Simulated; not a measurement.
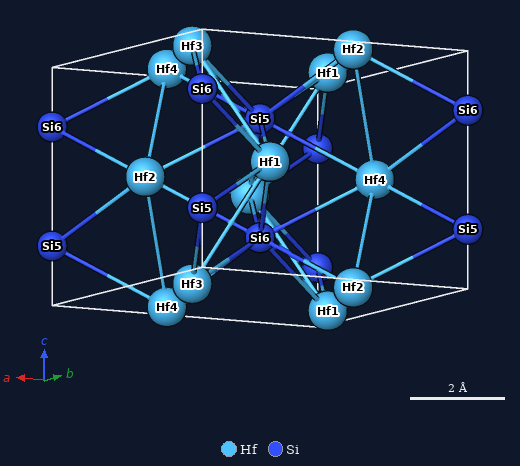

Figure 1. The starting structure (ball-and-stick view of the cell 2 times as large as that of the calculation, set on its symmetry axes, seen at an oblique angle; atoms are numbered from 1 in the order of the input).

## Hf₂Si: geometry relaxation (part 1 of 2)

- system: Hf₂Si (6 atoms in the cell)
- method: DFT, PBEsol, PAW with the program's default frozen-core files, scalar-relativistic, no spin polarisation

The structure derives from a Materials Project entry. It belongs to a series of runs on one base structure; here: reactant 1 relaxed, PAW files. Figures and captions count atoms from 1; the log counts them from 0 in places.

### Log
```
Engine: dft, x86_64-unknown-linux-gnu
Pseudopotentials: kind: paw
Pseudopotential: Hf, paw, valence charge 26, recommended cutoff 420 eV (normal), Hf.paw
Pseudopotential: Si, paw, valence charge 4, recommended cutoff 420 eV (normal), Si.paw
Functional definition: PBEsol
  exchange = pbesol_x
  correlation = pbesol_c
Crystal: 6 atoms, lattice volume = 110.833 Å³
Basis set: ecut = 420 eV, 2153 PW (Γ), exchange–correlation on 72×72×72 points (8 copies of the dense FFT grid, shifted against one another)
Bands: 68, of which v1, the nominal top of the filled ones, is band 56 counted from 1 (55 counted from 0)
Symmetry: 16 space group operations
Space group: I4/mcm (ITA 140), of the structure as read, at distance tolerance 4.8e-5 Å
k-points: 59 of 512
Non-local potential: Hf, projectors of the file, l = 0: 3, l = 1: 2, l = 2: 2, l = 3: 3
Non-local potential: Si, projectors of the file, l = 0: 2, l = 1: 2, l = 2: 2
PAW form: soft (Blöchl's): semilocal exchange-correlation on the pseudo side does not see the compensation charge
PAW frozen core: Hf, regenerated for the run's functional, and the local potential with it (the file was generated under x = pbe(κ = 0.804, μ = 0.2195149727645171), c = pbe(β = 0.06672455060314922))
PAW frozen core: Si, regenerated for the run's functional, and the local potential with it (the file was generated under x = pbe(κ = 0.804, μ = 0.2195149727645171), c = pbe(β = 0.06672455060314922))
PAW one-centre angular grid: Hf, 590 points (default); XC on 64 Gauss nodes
PAW one-centre angular grid: Si, 110 points (default); XC on 64 Gauss nodes
Initial density: superposition of atomic densities (neutral atoms: chi_scale 0, normalization atom), corrected by the library's trained network
Initial wavefunctions: pseudopotential atomic-orbital guess
Functional: x = pbesol(κ = 0.804, μ = 0.12345679012345678), c = pbesol(β = 0.046)
SCF iter   1: F=—  HF=-63639.865955 eV  |F-HF|=—  |Δ(HF+E_count)|=         —  Δρ=4.01e-3  dr2=1.74e-2  ethr=1.77e-3  ⟨swp⟩=5.7  Hψ=13683  notcnv=0  defer=24
preconditioner: auto → Kerker (q_TF=auto, 2.733 Å⁻¹)  [metal: Δε(μ)=0.027 eV  Ē_g=16.917 eV  σ=0.050 eV  W_gap=0.13  n_scr=38 (ndim 8)  ℏωp=36.0 eV  f_vac=0.000  D(μ)=2.54/eV (n_scr^D=16)]
SCF iter   2: F=—  HF=-63639.864233 eV  |F-HF|=—  |Δ(HF+E_count)|=   1.72e-3  Δρ=2.36e-3  dr2=7.29e-3  ethr=1.55e-5  ⟨swp⟩=2.0  Hψ=4939  notcnv=0  defer=88
SCF iter   3: F=—  HF=-63639.863412 eV  |F-HF|=—  |Δ(HF+E_count)|=   8.22e-4  Δρ=6.11e-4  dr2=5.37e-4  ethr=6.51e-6  ⟨swp⟩=2.0  Hψ=6161  notcnv=0  defer=88
SCF iter   4: F=—  HF=-63639.862908 eV  |F-HF|=—  |Δ(HF+E_count)|=   5.04e-4  Δρ=3.11e-4  dr2=9.27e-5  ethr=4.79e-7  ⟨swp⟩=2.0  Hψ=7105  notcnv=0  defer=88
SCF iter   5: F=—  HF=-63639.862867 eV  |F-HF|=—  |Δ(HF+E_count)|=   4.12e-5  Δρ=8.96e-5  dr2=1.36e-5  ethr=8.28e-8  ⟨swp⟩=2.0  Hψ=6797  notcnv=0  defer=88
SCF iter   6: F=—  HF=-63639.862862 eV  |F-HF|=—  |Δ(HF+E_count)|=   4.20e-6  Δρ=2.08e-5  dr2=4.03e-7  ethr=1.21e-8  ⟨swp⟩=2.0  Hψ=4774  notcnv=0  defer=88
SCF iter   7: F=-63639.862862 eV  HF=-63639.862862 eV  |F-HF|=2.53e-8  |Δ(HF+E_count)|=   2.53e-8  Δρ=4.03e-6  dr2=1.98e-8  ethr=8.93e-11  ⟨swp⟩=15.0  Hψ=32203  notcnv=0
SCF 1 converged in 7 iterations: F = -63639.862862 eV  dr2 = 1.98e-8
  greatest PAW one-centre occupation: 0.998 electrons in one spin orbital (limit 2), on the Hf atom at site 2 (counted from 0), in its partial waves of l = 3
relax step   1: F+E_penalty+E_count = -63639.86286229 eV  Δ(F+E_penalty+E_count) = +0.000e0 eV  max|allowed force component| = 3.018e-2 eV/Å  Δτ_max = 0.0000 Å  P = -2.382 GPa  Ω = 110.833 Å³  (7 SCF iters, dr2 threshold 1.00e-7 eV, accepted)
Crystal: 6 atoms, lattice volume = 105.844 Å³
Basis set: ecut = 420 eV, 2105 PW (Γ), exchange–correlation on 72×72×72 points (8 copies of the dense FFT grid, shifted against one another)
Initial density: handed on by an earlier stage of this run
Initial wavefunctions: those handed on with the density
iter 1 solved again at ethr=1.24e-6 eV; its pass at ethr=3.10e-3 eV (dr2=1.39e-3 eV) is discarded
SCF iter   1: F=—  HF=-63639.832720 eV  |F-HF|=—  |Δ(HF+E_count)|=         —  Δρ=1.62e-3  dr2=1.59e-3  ethr=1.24e-6  ⟨swp⟩=2.7  Hψ=20175  notcnv=0
preconditioner: auto → Kerker (q_TF=auto, 2.754 Å⁻¹)  [metal: Δε(μ)=0.025 eV  Ē_g=16.954 eV  σ=0.050 eV  W_gap=0.12  n_scr=34 (ndim 8)  ℏωp=36.8 eV  f_vac=0.000  D(μ)=2.53/eV (n_scr^D=16)]
SCF iter   2: F=—  HF=-63639.832063 eV  |F-HF|=—  |Δ(HF+E_count)|=   6.57e-4  Δρ=7.27e-4  dr2=4.05e-4  ethr=1.24e-6  ⟨swp⟩=2.0  Hψ=7308  notcnv=0
SCF iter   3: F=—  HF=-63639.831994 eV  |F-HF|=—  |Δ(HF+E_count)|=   6.84e-5  Δρ=3.44e-4  dr2=1.10e-4  ethr=3.61e-7  ⟨swp⟩=2.0  Hψ=6683  notcnv=0
SCF iter   4: F=—  HF=-63639.831977 eV  |F-HF|=—  |Δ(HF+E_count)|=   1.75e-5  Δρ=1.68e-4  dr2=2.47e-5  ethr=9.85e-8  ⟨swp⟩=2.0  Hψ=7316  notcnv=0
SCF iter   5: F=—  HF=-63639.831965 eV  |F-HF|=—  |Δ(HF+E_count)|=   1.15e-5  Δρ=1.97e-5  dr2=5.28e-7  ethr=5.36e-10  ⟨swp⟩=10.4  Hψ=34890  notcnv=0
SCF iter   6: F=-63639.831966 eV  HF=-63639.831966 eV  |F-HF|=1.13e-7  |Δ(HF+E_count)|=   3.71e-7  Δρ=7.52e-6  dr2=1.03e-7  ethr=4.72e-10  ⟨swp⟩=10.0  Hψ=33533  notcnv=0
SCF 2 converged in 6 iterations: F = -63639.831966 eV  dr2 = 1.03e-7
  greatest PAW one-centre occupation: 0.998 electrons in one spin orbital (limit 2), on the Hf atom at site 3 (counted from 0), in its partial waves of l = 3
relax step   2: F+E_penalty+E_count = -63639.83196563 eV  Δ(F+E_penalty+E_count) = +3.090e-2 eV  max|allowed force component| = 3.389e-2 eV/Å  Δτ_max = 0.0011 Å  P = +4.615 GPa  Ω = 105.844 Å³  energy of the carried Pulay correction = +1.303e-3 eV  (6 SCF iters, dr2 threshold 6.00e-7 eV, rejected (line search))
Crystal: 6 atoms, lattice volume = 109.093 Å³
Basis set: ecut = 420 eV, 2113 PW (Γ), exchange–correlation on 72×72×72 points (8 copies of the dense FFT grid, shifted against one another)
iter 1 solved again at ethr=4.55e-7 eV; its pass at ethr=3.10e-3 eV (dr2=5.09e-4 eV) is discarded
SCF iter   1: F=—  HF=-63639.877481 eV  |F-HF|=—  |Δ(HF+E_count)|=         —  Δρ=1.09e-3  dr2=5.38e-4  ethr=4.55e-7  ⟨swp⟩=2.2  Hψ=20553  notcnv=0
preconditioner: auto → Kerker (q_TF=auto, 2.740 Å⁻¹)  [metal: Δε(μ)=0.005 eV  Ē_g=16.975 eV  σ=0.050 eV  W_gap=0.02  n_scr=38 (ndim 8)  ℏωp=36.3 eV  f_vac=0.000  D(μ)=2.52/eV (n_scr^D=16)]
SCF iter   2: F=—  HF=-63639.877242 eV  |F-HF|=—  |Δ(HF+E_count)|=   2.39e-4  Δρ=5.02e-4  dr2=1.43e-4  ethr=4.55e-7  ⟨swp⟩=2.0  Hψ=7306  notcnv=0
SCF iter   3: F=—  HF=-63639.877219 eV  |F-HF|=—  |Δ(HF+E_count)|=   2.25e-5  Δρ=2.38e-4  dr2=3.95e-5  ethr=1.27e-7  ⟨swp⟩=2.0  Hψ=6772  notcnv=0
SCF iter   4: F=—  HF=-63639.877216 eV  |F-HF|=—  |Δ(HF+E_count)|=   2.94e-6  Δρ=1.06e-4  dr2=9.80e-6  ethr=3.53e-8  ⟨swp⟩=2.0  Hψ=7314  notcnv=0
SCF iter   5: F=—  HF=-63639.877213 eV  |F-HF|=—  |Δ(HF+E_count)|=   2.99e-6  Δρ=1.33e-5  dr2=1.97e-7  ethr=8.75e-9  ⟨swp⟩=2.0  Hψ=7286  notcnv=0
SCF iter   6: F=—  HF=-63639.877213 eV  |F-HF|=—  |Δ(HF+E_count)|=   8.90e-8  Δρ=4.61e-6  dr2=2.74e-8  ethr=1.76e-10  ⟨swp⟩=2.0  Hψ=7318  notcnv=0
SCF iter   7: F=—  HF=-63639.877213 eV  |F-HF|=—  |Δ(HF+E_count)|=   1.48e-8  Δρ=1.02e-6  dr2=1.63e-9  ethr=2.44e-11  ⟨swp⟩=2.0  Hψ=6397  notcnv=0
SCF iter   8: F=-63639.877213 eV  HF=-63639.877213 eV  |F-HF|=4.37e-11  |Δ(HF+E_count)|=  4.22e-10  Δρ=1.85e-7  dr2=4.93e-11  ethr=1.00e-12  ⟨swp⟩=6.0  Hψ=24708  notcnv=0
SCF 3 converged in 8 iterations: F = -63639.877213 eV  dr2 = 4.93e-11
relax step   3: F+E_penalty+E_count = -63639.87721333 eV  Δ(F+E_penalty+E_count) = -1.435e-2 eV  max|allowed force component| = 1.376e-2 eV/Å  Δτ_max = 0.0036 Å  P = -0.097 GPa  Ω = 109.093 Å³  energy of the carried Pulay correction = +4.480e-4 eV  (8 SCF iters, accepted)
Crystal: 6 atoms, lattice volume = 109.003 Å³
iter 1 solved again at ethr=6.11e-8 eV; its pass at ethr=3.10e-3 eV (dr2=6.84e-5 eV) is discarded
SCF iter   1: F=—  HF=-63639.877302 eV  |F-HF|=—  |Δ(HF+E_count)|=         —  Δρ=1.85e-4  dr2=6.53e-5  ethr=6.11e-8  ⟨swp⟩=2.0  Hψ=15840  notcnv=0
preconditioner: auto → Kerker (q_TF=auto, 2.741 Å⁻¹)  [metal: Δε(μ)=0.014 eV  Ē_g=16.955 eV  σ=0.050 eV  W_gap=0.07  n_scr=38 (ndim 8)  ℏωp=36.3 eV  f_vac=0.000  D(μ)=2.49/eV (n_scr^D=16)]
SCF iter   2: F=—  HF=-63639.877300 eV  |F-HF|=—  |Δ(HF+E_count)|=   1.78e-6  Δρ=1.10e-4  dr2=2.96e-5  ethr=5.83e-8  ⟨swp⟩=1.0  Hψ=4013  notcnv=0
SCF iter   3: F=—  HF=-63639.877285 eV  |F-HF|=—  |Δ(HF+E_count)|=   1.55e-5  Δρ=1.86e-5  dr2=4.49e-7  ethr=2.64e-8  ⟨swp⟩=2.0  Hψ=4616  notcnv=0
SCF iter   4: F=—  HF=-63639.877285 eV  |F-HF|=—  |Δ(HF+E_count)|=   3.09e-7  Δρ=9.78e-6  dr2=8.00e-8  ethr=4.01e-10  ⟨swp⟩=2.0  Hψ=7278  notcnv=0
SCF iter   5: F=-63639.877285 eV  HF=-63639.877285 eV  |F-HF|=9.84e-9  |Δ(HF+E_count)|=   9.14e-8  Δρ=4.12e-6  dr2=1.53e-8  ethr=2.30e-11  ⟨swp⟩=10.0  Hψ=29639  notcnv=0
SCF 4 converged in 5 iterations: F = -63639.877285 eV  dr2 = 1.53e-8
relax step   4: F+E_penalty+E_count = -63639.87728510 eV  Δ(F+E_penalty+E_count) = -7.177e-5 eV  max|allowed force component| = 9.102e-3 eV/Å  Δτ_max = 0.0020 Å  P = +0.018 GPa  Ω = 109.003 Å³  energy of the carried Pulay correction = +4.712e-4 eV  (5 SCF iters, dr2 threshold 2.58e-8 eV, accepted)
Crystal: 6 atoms, lattice volume = 109.018 Å³
iter 1 solved again at ethr=1.01e-8 eV; its pass at ethr=3.10e-3 eV (dr2=1.13e-5 eV) is discarded
SCF iter   1: F=—  HF=-63639.877309 eV  |F-HF|=—  |Δ(HF+E_count)|=         —  Δρ=7.45e-5  dr2=1.08e-5  ethr=1.01e-8  ⟨swp⟩=2.0  Hψ=12740  notcnv=0
preconditioner: auto → Kerker (q_TF=auto, 2.741 Å⁻¹)  [metal: Δε(μ)=0.005 eV  Ē_g=16.955 eV  σ=0.050 eV  W_gap=0.03  n_scr=38 (ndim 8)  ℏωp=36.3 eV  f_vac=0.000  D(μ)=2.51/eV (n_scr^D=16)]
SCF iter   2: F=—  HF=-63639.877307 eV  |F-HF|=—  |Δ(HF+E_count)|=   1.99e-6  Δρ=4.43e-5  dr2=4.87e-6  ethr=9.63e-9  ⟨swp⟩=1.0  Hψ=4013  notcnv=0
SCF iter   3: F=—  HF=-63639.877303 eV  |F-HF|=—  |Δ(HF+E_count)|=   4.58e-6  Δρ=6.82e-6  dr2=5.04e-8  ethr=4.35e-9  ⟨swp⟩=2.0  Hψ=4614  notcnv=0
SCF iter   4: F=-63639.877303 eV  HF=-63639.877303 eV  |F-HF|=6.68e-9  |Δ(HF+E_count)|=   9.50e-9  Δρ=2.21e-6  dr2=4.71e-9  ethr=4.62e-12  ⟨swp⟩=10.0  Hψ=28792  notcnv=0
SCF 5 converged in 4 iterations: F = -63639.877303 eV  dr2 = 4.71e-9
relax step   5: F+E_penalty+E_count = -63639.87730250 eV  Δ(F+E_penalty+E_count) = -1.740e-5 eV  max|allowed force component| = 4.193e-5 eV/Å  Δτ_max = 0.0008 Å  P = +0.000 GPa  Ω = 109.018 Å³  energy of the carried Pulay correction = +4.673e-4 eV  (4 SCF iters, dr2 threshold 5.18e-9 eV, accepted)
Initial wavefunctions: pseudopotential atomic-orbital guess (no wavefunctions were taken with the density)
iter 1 solved again at ethr=1.04e-7 eV; its pass at ethr=3.10e-3 eV (dr2=1.16e-4 eV) is discarded
SCF iter   1: F=—  HF=-63639.876845 eV  |F-HF|=—  |Δ(HF+E_count)|=         —  Δρ=1.85e-5  dr2=5.15e-8  ethr=1.04e-7  ⟨swp⟩=3.1  Hψ=25219  notcnv=0
preconditioner: auto → Kerker (q_TF=auto, 2.741 Å⁻¹)  [metal: Δε(μ)=0.005 eV  Ē_g=16.956 eV  σ=0.050 eV  W_gap=0.02  n_scr=38 (ndim 8)  ℏωp=36.3 eV  f_vac=0.000  D(μ)=2.51/eV (n_scr^D=16)]
SCF iter   2: F=—  HF=-63639.876843 eV  |F-HF|=—  |Δ(HF+E_count)|=   1.51e-6  Δρ=1.37e-5  dr2=1.01e-7  ethr=4.60e-11  ⟨swp⟩=3.8  Hψ=10779  notcnv=0
SCF iter   3: F=—  HF=-63639.876843 eV  |F-HF|=—  |Δ(HF+E_count)|=   3.62e-8  Δρ=7.64e-6  dr2=2.26e-8  ethr=4.60e-11  ⟨swp⟩=2.0  Hψ=7282  notcnv=0
SCF iter   4: F=—  HF=-63639.876843 eV  |F-HF|=—  |Δ(HF+E_count)|=  9.46e-11  Δρ=6.75e-7  dr2=3.13e-10  ethr=2.02e-11  ⟨swp⟩=3.0  Hψ=7268  notcnv=0
SCF iter   5: F=—  HF=-63639.876843 eV  |F-HF|=—  |Δ(HF+E_count)|=  1.75e-10  Δρ=1.82e-7  dr2=2.09e-11  ethr=1.00e-12  ⟨swp⟩=7.7  Hψ=22579  notcnv=0
SCF iter   6: F=-63639.876843 eV  HF=-63639.876843 eV  |F-HF|=3.64e-11  |Δ(HF+E_count)|=  2.18e-11  Δρ=4.00e-8  dr2=1.69e-12  ethr=1.00e-12  ⟨swp⟩=6.4  Hψ=20490  notcnv=0
SCF 6 converged in 6 iterations: F = -63639.876843 eV  dr2 = 1.69e-12
relax step   6: F+E_penalty+E_count = -63639.87684310 eV  Δ(F+E_penalty+E_count) = +4.594e-4 eV  max|allowed force component| = 4.153e-7 eV/Å  Δτ_max = 0.0000 Å  P = -0.001 GPa  Ω = 109.018 Å³  stress off target by 1.87e-3 GPa  SCF on the basis re-selected at this cell (its energy is not comparable with the rows above)  (6 SCF iters)
```

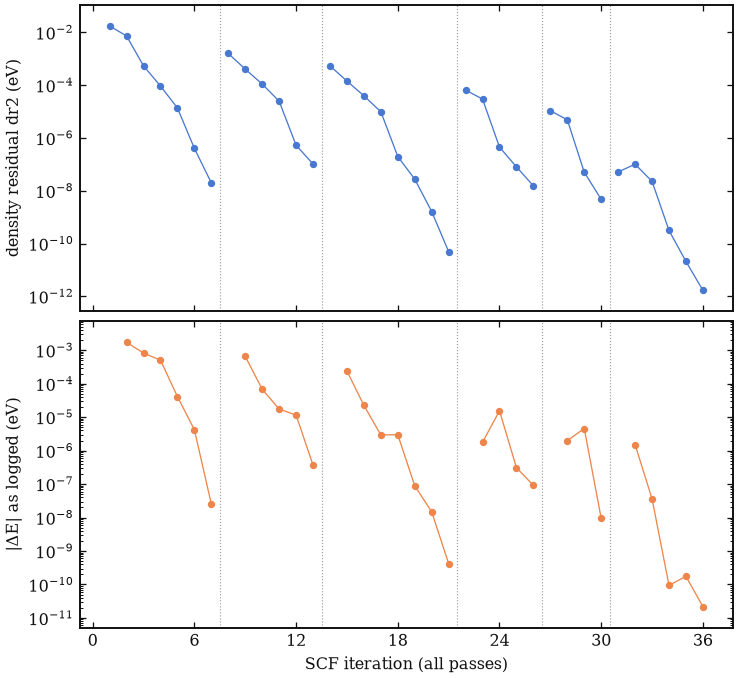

Figure 2. Convergence of the self-consistent field: density residual dr2 and size of the energy change against the SCF iteration. The dotted lines part the SCF passes of the relaxation: geometry steps, rejected trials and re-solves on a re-selected basis. The 6 passes take 4 to 8 iterations each, 36 in all.

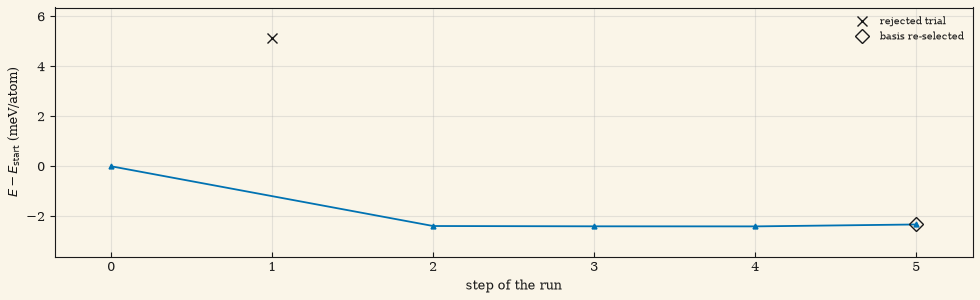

Figure 3. Progress of the relaxation, step by step (the first geometry is step 0 here and step 1 in the log).

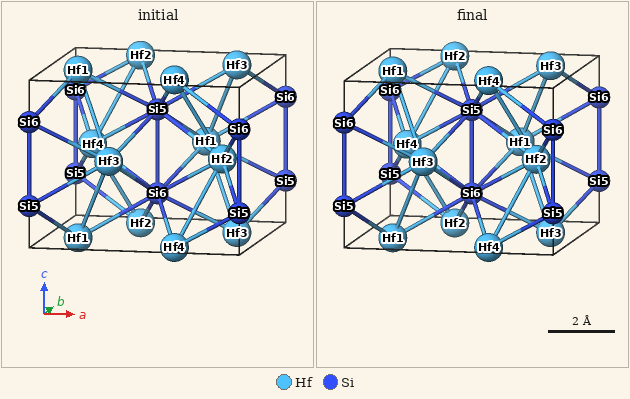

Figure 4. Before (left) and after (right) the relaxation, at one scale (ball-and-stick view of the cell 2 times as large as that of the calculation, set on its symmetry axes, seen slightly off an axis). After 4 geometry steps the energy has fallen by 2.4 meV per atom. Largest force component: 0.03 eV/Å at the start, under 0.0001 eV/Å at the end. The pressure goes from −2.38 to 0.00 GPa. The line search rejected the trial step at point 1 (counted from 0) and went back. No atom moves by more than 0.005 Å relative to the cell. The volume changes by −1.6 %, with a = b 6.551 → 6.511 Å (−0.6 %), c 5.166 → 5.143 Å (−0.4 %). Among the contacts that change: Hf1–Hf3 3.110 → 3.092 Å, Hf1–Si5 2.790 → 2.773 Å, Si5–Si6 2.583 → 2.572 Å. The space group stays I4/mcm (No. 140). A last SCF at the same geometry on a re-selected plane-wave basis shifts the energy by +0.1 meV per atom. (Atoms are counted from 1 in the order of the input.)

```
basis re-selected at this cell: Δ(F+E_penalty+E_count) = +4.594e-4 eV, ΔP = -0.001 GPa vs the last step (what re-selecting the basis moved, of the pressure what is left beyond the Pulay correction that the steps carried, after the strain that the cell walked since its last selection, with what the two solves' SCF thresholds leave and, on support functions, any second-order correction that the steps lacked; it is no measure of the basis error at this ecutwfc). This SCF's stress stands 1.87e-3 GPa from its target on what of the cell is left free (relax.cell.stress_tol is 5.00e-2 GPa) and its largest allowed force component is 4.15e-7 eV/Å (relax.f_tol is 5.00e-3 eV/Å): within both
SCF converged after 6 iterations
Free energy (F): -63639.876843 eV
Harris-Foulkes:  -63639.876843 eV  (|F-HF|=3.64e-11)
Internal energy: -63639.856355 eV  (E = F + TS)
E sigma→0 (E₀):  -63639.866599 eV
Entropy (-TS):   -0.020488 eV (-3.415 meV/atom)
Fermi energy:    18.554427 eV
--- Per-component energies (eV) ---
  E_band       = 165.625334
  E_kinetic    = 1784.670797
  E_local      = -21965.539417  (includes V_loc(G=0)·N_el)
  E_nonlocal   = -4902.796340
  E_hartree    = 10369.965155
  E_xc         = -1305.193818
  E_vxc        = -1164.171922  (∫ρ·V_xc dr)
  E_paw        = -28226.675049  (= ΣΔE_a)
  E_vpaw       = 5673.531923  (= ΣTr[D̂ρ^β])
  E_aug_tail   = 0.000006  (compensation charges beyond the density's cutoff)
  E_ewald      = -19399.355177
  E_core_change = 5.067488  (= ΣΔE_core)
  E_smearing   = -0.020488  (= −TS)
  E_closure    = -0.000000  (closes the sum)
  Σ components = -63639.876843   (vs F -63639.876843, Δ=0.00e0)
```

Timing: the run behind this (6 atoms in its input) took 77 s of wall time on 2 threads of Intel Xeon Platinum 8375C (Ice Lake), with a peak memory of 0.69 GiB. Command: `dft run input.yaml --threads 2 --pin off --max-ram 5120MiB --backend cpu --events-out ev --progress --plain --runs-dir out`. The host was shared, so the time is rough. The program was a development build.
